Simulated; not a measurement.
# AlNH (doublet): one geometry, many settings at scale of all distances = 0.885

Aim: run AlNH (doublet) at one geometry under a spread of methods and options, and see what each costs and gives.

Program: an electronic-structure code, Gaussian basis. Level of theory: the settings change from run to run. These are calculated values, not measurements.

16 further runs of the same task are left out: 5 for a known fault of the program, 10 that didn't finish, 1 set aside as unsound or not needed.

## (1) The geometry

The geometry derives from a PBE0/def2-TZVP stationary point (not a proven minimum). All distances are scaled together.

3 atoms, charge 0, spin multiplicity 2.

Atoms are counted from 1 here; the program's logs count them from 0.

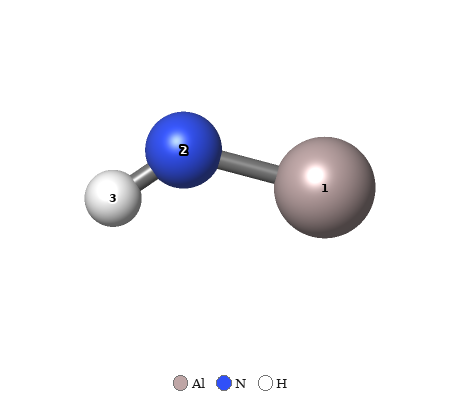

The structure; aluminium light grey, nitrogen blue, hydrogen white; atoms are numbered from 1 in the order of the file.

## (2) BCCD(T) on UHF/6-31G

Input file in.yaml:

```yaml
crystal:
  periodic: [false, false, false]
  atoms:
    - {symbol: Al, position_ang: [0.000000, 0.028918, 0.563325]}
    - {symbol: N, position_ang: [0.000000, -0.094395, -0.969345]}
    - {symbol: H, position_ang: [0.000000, 0.537625, -1.609275]}
basis:
  gaussian: {orbitals: 6-31G}
magnetization: {spin_polarized: true, initial_magnetization: 1}
correlation: {method: bccd_t, electrons: outside_noble_gas, diis_vectors: 2}
```

Launch:

```bash
dft run in.yaml --threads 1 --pin off --events-out ev --progress --plain --max-ram 2393MiB
```

What it wrote (excerpt; [...] marks lines left out):

```text
Functional definition: HF
  name "HF"
  cite "Fock, Z. Phys. 61, 126 (1930) doi:10.1007/BF01340294"
  parent pbe
[...]
305 factors; integrals over basis functions are off by at most 2.7e-4 eV
[...]
mean field -8076.15515436 eV, -296.7932277082 hartree, gradient 2.2e-6 eV, S^2 0.967572; 13 other end points of the search recorded, 0 dependent functions left out
determinant -8076.15515436 eV, -296.7932277082 hartree, with singles and doubles -8079.99477090 eV, -296.9343310132 hartree
determinant -8075.71963272 eV, -296.7772225831 hartree, with singles and doubles -8079.11121602 eV, -296.9018609706 hartree
determinant -8074.58421094 eV, -296.7354966024 hartree, with singles and doubles -8078.65108676 eV, -296.8849515319 hartree
determinant -8073.32601062 eV, -296.6892585933 hartree, with singles and doubles -8076.03684466 eV, -296.7888799069 hartree
determinant -8073.08441875 eV, -296.6803802558 hartree, with singles and doubles -8075.81369634 eV, -296.7806793574 hartree
6 core orbitals not correlated: weight in the atoms' cores, before any rotation towards them, 1.000 or more for the frozen orbitals, at most 0.000 for the correlated occupied ones
reference -8076.15515436 eV, -296.7932277082 hartree; 5, 4 occupied and 13, 14 virtual orbitals, 305 factors
second order -2.95986605 eV of doubles, -0.00000000 eV of singles
cycle   1  -3.85040430 eV  change   -1.1e-2 eV  update   8.6e-2
[...]
cycle  23  -3.85460579 eV  change   -3.3e-7 eV  update   2.7e-6
perturbative correction -0.24747001 eV, -0.0090943552 hartree
Total energy: -8080.25723016 eV, -296.9439762133 hartree
```

It took 3.2 s on 1 thread of Arm Neoverse V1, shared host.

From the report: ⟨S²⟩ of the determinant 0.968 (pure doublet: 0.75); correlation -4.1021 eV; largest double amplitude 0.09.

## (3) MRCISD+Q(1,7)/6-31G

Input file in.yaml:

```yaml
crystal:
  periodic: [false, false, false]
  atoms:
    - {symbol: Al, position_ang: [0.000000, 0.028918, 0.563325]}
    - {symbol: N, position_ang: [0.000000, -0.094395, -0.969345]}
    - {symbol: H, position_ang: [0.000000, 0.537625, -1.609275]}
basis:
  gaussian: {orbitals: 6-31G}
magnetization: {spin_polarized: false, initial_magnetization: 1}
hamiltonian: {pseudopotentials: {relativity: none}}
correlation: {method: fic_mrcisd_q, electrons: outside_noble_gas, active_space: {window: {electrons: 1, orbitals: 7}}}
accuracy: high
```

Same command.

What it wrote (excerpt; [...] marks lines left out):

```text
Functional definition: HF
  name "HF"
  cite "Fock, Z. Phys. 61, 126 (1930) doi:10.1007/BF01340294"
  parent pbe
[...]
540 factors; integrals over basis functions are off by at most 3.8e-9 eV
[...]
mean field -8075.89760014 eV, -296.7837627653 hartree, gradient 1.7e-8 eV, S^2 0.750000; 9 other end points of the search recorded, 0 dependent functions left out
reference -8075.89760014 eV, -296.7837627653 hartree; 11, 10 occupied and 13, 14 virtual orbitals, 540 factors
state -8075.89760014 eV, -296.7837627653 hartree
contracted CI cycle   1: correlation 0.00000000 eV, 0.0000000000 hartree, residual 1.48e1 eV
contracted CI cycle   2: correlation -3.12655002 eV, -0.1148985939 hartree, residual 2.95e0 eV
contracted CI cycle   3: correlation -3.38326536 eV, -0.1243327088 hartree, residual 1.50e0 eV
contracted CI cycle   4: correlation -3.44992530 eV, -0.1267824165 hartree, residual 7.60e-1 eV
contracted CI cycle   5: correlation -3.48368124 eV, -0.1280229244 hartree, residual 6.59e-1 eV
[...]
contracted CI cycle  15: correlation -4.08213566 eV, -0.1500157186 hartree, residual 1.03e-5 eV
contracted CI cycle  16: correlation -4.08213566 eV, -0.1500157186 hartree, residual 3.35e-6 eV
contracted CI cycle  17: correlation -4.08213566 eV, -0.1500157186 hartree, residual 1.02e-6 eV
contracted CI cycle  18: correlation -4.08213566 eV, -0.1500157186 hartree, residual 3.93e-7 eV
contracted CI cycle  19: correlation -4.08213566 eV, -0.1500157186 hartree, residual 2.29e-7 eV
contracted CI cycle  20: correlation -4.08213566 eV, -0.1500157186 hartree, residual 1.14e-7 eV
state -8075.64636541 eV, -296.7745300593 hartree; corrected -8080.15211775 eV, -296.9401134036 hartree
state -8075.64636541 eV, -296.7745300593 hartree; corrected -8080.15211775 eV, -296.9401134036 hartree
WARN: 6 active orbitals are nearly empty or full. The corrections depend on them more than the energy does, and are more stable in an active space without them
WARN: the results are in doubt because another end's mean lies 0.251 eV lower, and its corrected mean 0.185 eV higher
Total energy: -8080.15211775 eV, -296.9401134036 hartree
In doubt: another end's mean lies 0.251 eV lower, and its corrected mean 0.185 eV higher
```

It took 4 s on 1 thread of Arm Neoverse V1, shared host.

From the report: 5 determinants; active occupations 1.00, 0.00, 0.00, 0.00, 0.00, 0.00, 0.00. Mind the lines of doubt at the end of the log.

## (4) BCCD(T)/aug-cc-pVDZ

Input file in.yaml:

```yaml
crystal:
  periodic: [false, false, false]
  atoms:
    - {symbol: Al, position_ang: [0.000000, 0.028918, 0.563325]}
    - {symbol: N, position_ang: [0.000000, -0.094395, -0.969345]}
    - {symbol: H, position_ang: [0.000000, 0.537625, -1.609275]}
basis:
  gaussian: {orbitals: aug-cc-pVDZ}
magnetization: {spin_polarized: false, initial_magnetization: 1}
hamiltonian: {xc: {name: PBE}}
correlation: {method: bccd_t, electrons: outside_noble_gas}
```

Launched as before.

What it wrote (excerpt; [...] marks lines left out):

```text
Functional definition: PBE
  name "PBE"
  cite "Perdew, Burke & Ernzerhof, Phys. Rev. Lett. 77, 3865 (1996) doi:10.1103/PhysRevLett.77.3865"
  parent pbe
[...]
586 factors; integrals over basis functions are off by at most 8.0e-4 eV
[...]
mean field -8094.69581677 eV, -297.4745844843 hartree, gradient 7.6e-6 eV, S^2 0.750000; 4 other end points of the search recorded, 0 dependent functions left out
[...]
6 core orbitals not correlated: weight in the atoms' cores, before any rotation towards them, 1.000 or more for the frozen orbitals, at most 0.000 for the correlated occupied ones
reference -8076.95124318 eV, -296.8224834328 hartree; 5, 4 occupied and 48, 49 virtual orbitals, 586 factors
second order -6.76377922 eV of doubles, -0.35411328 eV of singles
cycle   1  -6.52961935 eV  change    5.8e-1 eV  update   1.3e-1
[...]
cycle  15  -6.90836477 eV  change   -6.8e-6 eV  update   8.3e-6
perturbative correction -0.34319010 eV, -0.0126120036 hartree
Total energy: -8084.20279806 eV, -297.0889731592 hartree
```

Run time: 8.5 s. Hardware: 1 thread of Arm Neoverse V1, shared host.

From the report: correlation -7.2516 eV; largest double amplitude 0.04.

## (5) CISD/def2-SVP

Input file in.yaml:

```yaml
crystal:
  periodic: [false, false, false]
  atoms:
    - {symbol: Al, position_ang: [0.000000, 0.028918, 0.563325]}
    - {symbol: N, position_ang: [0.000000, -0.094395, -0.969345]}
    - {symbol: H, position_ang: [0.000000, 0.537625, -1.609275]}
basis:
  gaussian: {orbitals: def2-SVP}
magnetization: {spin_polarized: false, initial_magnetization: 1}
correlation: {active_space: {ras: {orbitals: [4, 1, 26], electrons: 9, max_holes: 2, max_particles: 2}, fixed_orbitals: true}}
accuracy: high
```

Launched as before.

What it wrote:

```text
Functional definition: HF
  name "HF"
  cite "Fock, Z. Phys. 61, 126 (1930) doi:10.1007/BF01340294"
  parent pbe
  exchange = exact_x
  correlation = 0
702 factors; integrals over basis functions are off by at most 3.9e-9 eV
mean field evaluation 1: about -8067.9789 eV, gradient 4.6e1 eV
mean field evaluation 2: about -8067.9848 eV, gradient 4.6e1 eV
mean field evaluation 4: about -8073.5294 eV, gradient 8.0e0 eV
mean field evaluation 8: about -8073.8495 eV, gradient 5.4e-1 eV
mean field evaluation 16: about -8073.8547 eV, gradient 2.0e-8 eV
mean field evaluation 32: about -8073.9347 eV, gradient 1.4e-4 eV
mean field evaluation 64: about -8073.9347 eV, gradient 4.2e-2 eV
mean field evaluation 96: about -8073.6471 eV, gradient 2.8e0 eV
mean field -8073.93471579 eV, -296.7116280958 hartree, gradient 1.6e-8 eV, S^2 0.750000; 9 other end points of the search recorded, 0 dependent functions left out
reference -8073.93471579 eV, -296.7116280958 hartree; 11, 10 occupied and 26, 27 virtual orbitals, 702 factors
state -8079.35939166 eV, -296.9109812569 hartree
Total energy: -8079.35939166 eV, -296.9109812569 hartree
```

It took 1.5 s on 1 thread of Arm Neoverse V1, shared host.

From the report: 14,913 determinants.

## (6) BCCD(T) on UHF/def2-mTZVP

Input file in.yaml:

```yaml
crystal:
  periodic: [false, false, false]
  atoms:
    - {symbol: Al, position_ang: [0.000000, 0.028918, 0.563325]}
    - {symbol: N, position_ang: [0.000000, -0.094395, -0.969345]}
    - {symbol: H, position_ang: [0.000000, 0.537625, -1.609275]}
basis:
  gaussian: {orbitals: def2-mTZVP}
magnetization: {spin_polarized: true, initial_magnetization: 1}
correlation: {method: bccd_t, electrons: all}
output: {forces: true}
```

Launched as before.

What it wrote (excerpt; [...] marks lines left out):

```text
Functional definition: HF
  name "HF"
  cite "Fock, Z. Phys. 61, 126 (1930) doi:10.1007/BF01340294"
  parent pbe
[...]
384 factors; integrals over basis functions are off by at most 1.0e-3 eV
[...]
mean field -8078.25511865 eV, -296.8703999725 hartree, gradient 4.0e-6 eV, S^2 0.969819; 14 other end points of the search recorded, 0 dependent functions left out
determinant -8078.25511865 eV, -296.8703999725 hartree, with singles and doubles -8086.60740069 eV, -297.1773406761 hartree
determinant -8077.94452476 eV, -296.8589858574 hartree, with singles and doubles -8085.90925044 eV, -297.1516841274 hartree
determinant -8076.67282862 eV, -296.8122518863 hartree, with singles and doubles -8085.14511420 eV, -297.1236026386 hartree
determinant -8075.71974296 eV, -296.7772266343 hartree, with singles and doubles -8082.86157973 eV, -297.0396842949 hartree
determinant -8075.37296548 eV, -296.7644827969 hartree, with singles and doubles -8082.59195705 eV, -297.0297758440 hartree
reference -8078.25511865 eV, -296.8703999725 hartree; 11, 10 occupied and 33, 34 virtual orbitals, 384 factors
second order -7.40836418 eV of doubles, -0.00000000 eV of singles
cycle   1  -8.36059081 eV  change   -8.3e-3 eV  update   6.6e-2
[...]
cycle  22  -8.36443728 eV  change   -3.8e-8 eV  update   7.0e-8
perturbative correction -0.36456034 eV, -0.0133973454 hartree
[...]
Total energy: -8086.98411627 eV, -297.1911847182 hartree
Atom 0 at     0.000000     0.028918     0.563325 Å, force    -0.000000     0.288992     8.043581 eV/Å
Atom 1 at     0.000000    -0.094395    -0.969345 Å, force     0.000000    -5.301966    -2.099305 eV/Å
Atom 2 at     0.000000     0.537625    -1.609275 Å, force    -0.000000     5.012974    -5.944276 eV/Å
Dipole moment:    -0.000000     0.191311     0.375153 e Å
```

Wall time 28 s (1 thread of Arm Neoverse V1, shared host); peak memory 0.25 GiB.

From the report: ⟨S²⟩ of the determinant 0.970 (pure doublet: 0.75); correlation -8.7290 eV; largest double amplitude 0.07.

## (7) All runs side by side

Where basis and cores are those of an earlier FCI/6-31G run (-8080.3082 eV), and the state is the same kind, the miss against it is given. † marks a result that the program doubts.

| level | correlated | functions | energy (eV) | from FCI (meV) | time |
| --- | --- | --- | --- | --- | --- |
| BCCD(T) on UHF/6-31G | outside noble gas | 24 | -8080.2572 | 51.0 | 3.2 s |
| MRCISD+Q(1,7)/6-31G † | outside noble gas | 24 | -8080.1521 |  | 4 s |
| BCCD(T)/aug-cc-pVDZ (on PBE orbitals) | outside noble gas | 59 | -8084.2028 |  | 8.5 s |
| CISD/def2-SVP | outside noble gas | 37 | -8079.3594 |  | 1.5 s |
| BCCD(T) on UHF/def2-mTZVP | all | 44 | -8086.9841 |  | 28 s |

## (8) Summary of results

| quantity | value |
| --- | --- |
| runs | 5 |
| quickest | CISD/def2-SVP, 1.5 s |
| slowest | BCCD(T) on UHF/def2-mTZVP, 28 s |

**Reading.** Total energies in different bases, with other cores or another treatment of relativity can't be set against each other. BCCD(T) on UHF/def2-mTZVP took 18 times as long as CISD/def2-SVP; the jobs differ in more than the method.
